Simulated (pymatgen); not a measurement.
# LiTi₂S₄: X-ray and neutron lines compared

LiTi₂S₄, monoclinic, space group C2/m (No. 12); a = 13.675 Å, b = 3.424 Å, c = 5.923 Å and β = 115.1° (computed by DFT). Both patterns were computed from this one structure by kinematic theory, for Cu Kα radiation (1.5418 Å) and neutrons of 1 Å (nuclear scattering alone). The axis Q = 4π sin θ/λ doesn’t depend on the wavelength, so lines of the same planes stand at the same place.

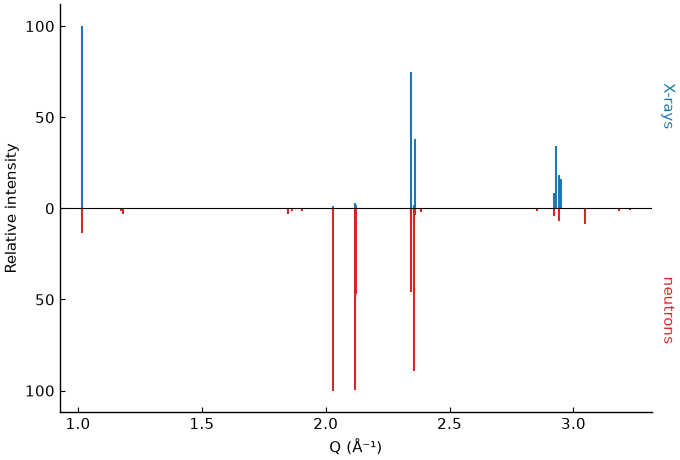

In the range that both cover, (200) (d = 6.190 Å) is the strongest line with X-rays and (400) (d = 3.095 Å) with neutrons. (400) goes from 1 % with X-rays to 100 % with neutrons. (200) goes from 100 % with X-rays to 14 % with neutrons. X-rays scatter from electrons, so Ti with 22 of them outweighs Li with 3, and the atoms' scattering falls off towards high Q. Neutrons scatter from nuclei, without such a fall-off, and with scattering lengths that have nothing to do with the number of electrons: −3.4 fm for Ti, 2.8 fm for S and −1.9 fm for Li. The negative sign of Ti and Li means a phase opposite to that of the other nuclei. The X-ray pattern was computed with B factors of 0.7 to 1.2 Å², the neutron pattern with the atoms at rest. Both patterns are scaled to their strongest line in the range shown, and some weak lines are left out. The structure is taken as given: this run doesn't tell whether it is the form that the compound takes at room conditions.

Run times and hardware (pymatgen, LiTi2S4), all on 1 thread of Arm Neoverse V2, shared host:

| run | wall time |
| --- | --- |
| X-ray powder pattern | 1.3 s |
| neutron powder pattern | 1.3 s |
